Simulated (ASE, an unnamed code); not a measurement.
# Cs2ThCl6 (P-3m1) (72 atoms): cheaper and dearer calculations compared, part 3 of 3

Aim: see how far forces, energy, pressure and gap of Cs2ThCl6 (P-3m1) (72 atoms) move when the settings change, and what each change costs. A setting counts as converged where the r.m.s. difference of forces stays under 1 % of the r.m.s. force.

unnamed code; Kohn-Sham DFT, PBE, norm-conserving pseudopotentials, plane waves.

The cell: 16 Cs, 8 Th and 48 Cl. Only the Γ point is sampled, in a cell whose shortest periodic width is 12 Å. The levels lack spin–orbit coupling.

So far, gap on the k-mesh (eV): step 10 (the reference in detail) 3.82.

**11. Local order**

Bonds and neighbours are counted at the geometry of the runs.

Density 3.89 g/cm³, 33.68 Å³ an atom.

Pair distribution functions g(r), in bins of 0.2 Å:

| r (Å) | total | Cl-Cl | Cl-Cs | Cl-Th | Cs-Cs | Cs-Th | Th-Th |
| --- | --- | --- | --- | --- | --- | --- | --- |
| 2.70 | 0.48 | 0.00 | 0.00 | 3.27 | 0.00 | 0.00 | 0.00 |
| 2.90 | 1.77 | 0.00 | 0.00 | 11.95 | 0.00 | 0.00 | 0.00 |
| 3.10 | 0.00 | 0.00 | 0.00 | 0.00 | 0.00 | 0.00 | 0.00 |
| 3.30 | 0.00 | 0.00 | 0.00 | 0.00 | 0.00 | 0.00 | 0.00 |
| 3.50 | 1.50 | 3.19 | 0.29 | 0.00 | 0.00 | 0.00 | 0.00 |
| 3.70 | 4.38 | 2.83 | 10.52 | 0.00 | 0.00 | 0.00 | 0.00 |
| 3.90 | 3.12 | 2.67 | 6.55 | 0.00 | 0.00 | 0.00 | 0.00 |
| 4.10 | 1.08 | 2.43 | 0.00 | 0.00 | 0.00 | 0.00 | 0.00 |
| 4.30 | 0.00 | 0.00 | 0.00 | 0.00 | 0.00 | 0.00 | 0.00 |
| 4.50 | 0.00 | 0.00 | 0.00 | 0.00 | 0.00 | 0.00 | 0.00 |
| 4.70 | 0.83 | 0.00 | 0.00 | 0.00 | 0.00 | 16.75 | 0.00 |
| 4.90 | 0.00 | 0.00 | 0.00 | 0.00 | 0.00 | 0.00 | 0.00 |
| 5.10 | 1.32 | 1.41 | 0.00 | 4.68 | 0.00 | 0.00 | 0.00 |
| 5.30 | 1.31 | 1.54 | 0.00 | 0.00 | 12.75 | 0.00 | 0.00 |
| 5.50 | 0.32 | 0.71 | 0.00 | 0.00 | 0.00 | 0.00 | 0.00 |
| 5.70 | 0.26 | 0.58 | 0.00 | 0.00 | 0.00 | 0.00 | 0.00 |
| 5.90 | 1.02 | 0.00 | 0.00 | 6.89 | 0.00 | 0.00 | 0.00 |
| 6.10 | 0.73 | 1.10 | 0.00 | 0.00 | 3.32 | 0.00 | 6.65 |
| 6.30 | 0.53 | 0.19 | 0.00 | 0.00 | 0.00 | 9.08 | 0.00 |
| 6.50 | 2.51 | 4.69 | 1.45 | 0.00 | 0.00 | 0.00 | 0.00 |
| 6.70 | 2.38 | 0.84 | 6.76 | 0.00 | 0.00 | 0.00 | 0.00 |
| 6.90 | 0.23 | 0.52 | 0.00 | 0.00 | 0.00 | 0.00 | 0.00 |
| 7.10 | 1.89 | 1.12 | 4.71 | 0.00 | 0.00 | 0.00 | 0.00 |
| 7.30 | 1.36 | 1.52 | 0.02 | 4.57 | 0.00 | 0.00 | 0.00 |
| 7.50 | 0.19 | 0.34 | 0.00 | 0.00 | 0.66 | 0.00 | 1.05 |
| 7.70 | 1.19 | 1.75 | 0.00 | 0.00 | 5.60 | 0.00 | 11.40 |
| 7.90 | 0.28 | 0.00 | 0.00 | 1.92 | 0.00 | 0.00 | 0.00 |

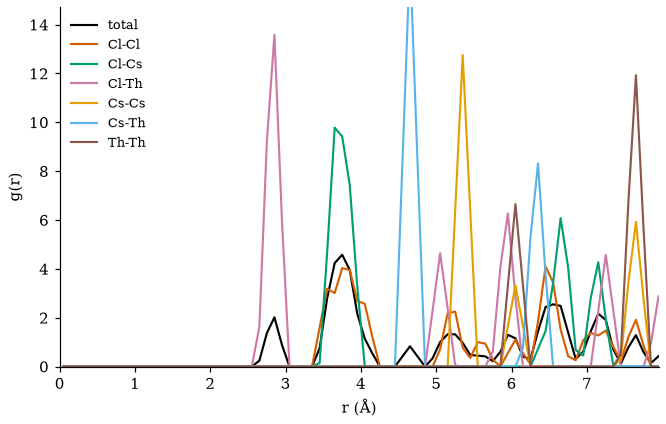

Pair distribution functions, lightly smoothed, with peaks cut at 14.

Bonds by pair of elements; cutoffs follow the first minimum of g(r), held within bounds set by covalent radii, and pairs that aren't listed don't count as bonded:

| pair A-B | cutoff (Å) | bonds | mean length (Å) | spread (Å) | shortest (Å) | B about A | A about B |
| --- | --- | --- | --- | --- | --- | --- | --- |
| Cl-Cs | 4.23 | 192 | 3.73 | 0.084 | 3.59 | 4 | 12 |
| Cl-Th | 3.6 | 48 | 2.81 | 0.012 | 2.79 | 1 | 6 |

How many atoms have how many bonded neighbours:

| element | mean | 5 | 6 | 12 |
| --- | --- | --- | --- | --- |
| Cl | 5 | 48 | 0 | 0 |
| Cs | 12 | 0 | 0 | 16 |
| Th | 6 | 0 | 8 | 0 |

First main peaks of g(r), for some of the pairs, lie near 3.57 Å (Cl-Cl), 3.73 Å (Cl-Cs), 2.81 Å (Cl-Th), 5.33 Å (Cs-Cs) and 4.65 Å (Cs-Th). With the cutoffs above, all Cl atoms have 5, all Cs atoms have 12 and all Th atoms have 6 bonded neighbours.

The surroundings of Cl25, which bears the longest force, nearest first, numbered as they follow in the input and with coordinates relative to it.

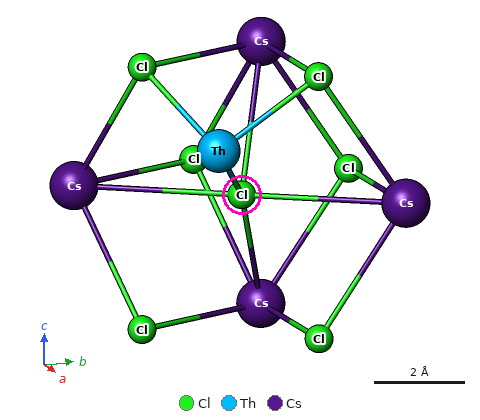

The atoms of the table, within 3.9 Å (arrows a, b, c point along x, y, z); some may hide others; the central atom is ringed.

| atom | x | y | z | distance (Å) | bonds | Löwdin charge (e) | Fx | Fy | Fz (eV/Å) |
| --- | --- | --- | --- | --- | --- | --- | --- | --- | --- |
| Cl25 | 0.00 | 0.00 | 0.00 | 0.00 | 5 | -0.39 | 0.94 | -0.55 | 0.74 |
| Th66 | 2.05 | -1.18 | 1.56 | 2.84 | 6 | 0.93 | -0.12 | 0.00 | -0.05 |
| Cl27 | -1.76 | 3.06 | -0.02 | 3.53 | 5 | -0.39 | -0.02 | 1.05 | 0.75 |
| Cl26 | -3.54 | -0.02 | 0.00 | 3.54 | 5 | -0.38 | -0.90 | -0.48 | 0.71 |
| Cs20 | -1.78 | 1.01 | -2.98 | 3.62 | 12 | 0.77 | 0.02 | 0.02 | 0.06 |
| Cs29 | -1.75 | 1.00 | 3.06 | 3.66 | 12 | 0.77 | -0.01 | 0.01 | 0.03 |
| Cl6 | 0.02 | -2.34 | -2.93 | 3.76 | 5 | -0.37 | 0.83 | 0.47 | -0.67 |
| Cl59 | 2.05 | 1.17 | -2.93 | 3.77 | 5 | -0.38 | -0.01 | -1.03 | -0.71 |
| Cs55 | 2.05 | 3.21 | 0.04 | 3.81 | 12 | 0.77 | -0.02 | 0.00 | -0.05 |
| Cs1 | -1.77 | -3.38 | 0.05 | 3.81 | 12 | 0.77 | 0.00 | 0.01 | -0.05 |
| Cl15 | 0.02 | -2.34 | 3.11 | 3.89 | 5 | -0.38 | 0.84 | 0.46 | -0.67 |
| Cl68 | 2.05 | 1.16 | 3.11 | 3.90 | 5 | -0.38 | 0.00 | -0.97 | -0.67 |

The column of bonds counts only the pairs Cl-Cs within 4.23 Å, Cl-Th within 3.60 Å; other neighbours, such as metal atoms beside each other in a compound, aren't counted, and periodic images can show an atom twice.

**12. What came out**

```json
{
  "free energy per atom": "-965.4442 eV/atom",
  "density": "3.892 g/cm³",
  "pressure": "-1.709 GPa",
  "r.m.s. force component": "0.5675 eV/Å",
  "gap (highest filled to lowest empty level)": "3.822 eV",
  "wall time of the 5 DFT runs": "6.6 min"
}
```

**Reading.** Tightening the reference moves its forces by 0.0032 % with a cutoff of 1187 eV, within the tolerance. No finished run tests a denser k-mesh on its own, so convergence there is open. Of the other numerical variants, cutoff 760 eV (0.14 %) and cutoff 570 eV (0.71 %) stay within 1 % of the reference. The change to dispersion D3(BJ) moves the forces by 5.3 meV/Å r.m.s. (0.94 %).

Between filled and empty levels lie 3.82 eV at Γ alone; the mesh holds the band edges only if they fold onto it, so the gap at this level can be narrower or closed. With the cutoffs above, all Cl atoms have 5, all Cs atoms have 12 and all Th atoms have 6 bonded neighbours.

What to keep in mind: The geometry starts from published positions, was displaced at random and isn't relaxed at this level: its force components are 0.57 eV/Å r.m.s. The pressure of -1.7 GPa belongs to a cell and atoms that aren't relaxed at this level.

Wall times in the study that this comes from, which may hold more runs than are used here (unnamed code, Cs2ThCl6, 72 atoms, k-mesh 1×1×1), all on 4 threads of AMD EPYC 9R45 (Zen 5), shared host:

| run | level | cutoff | runs | wall time |
| --- | --- | --- | --- | --- |
| SCF and DOS | PBE | 950 eV | 1 | 91 s |
| SCF | PBE | 570 eV | 1 | 27 s |
| SCF | PBE | 760 eV | 1 | 55 s |
| SCF | PBE+D3(BJ) | 950 eV | 1 | 94 s |
| SCF (ended with an error) | PBE, medium-accuracy support functions | – | 2 | 5.5 s each |
| SCF | PBE | 1187 eV | 1 | 2.1 min |

[Logs are printed without paths, hosts, clocks, repeated set-up lines and the standing remarks that a program may print on its own settings, such as how far it seeks lower states.]

[Hosts, paths, dates, database ids (printed as entryN), source tags and the programs' standing remarks are cut or masked in the printed files.]
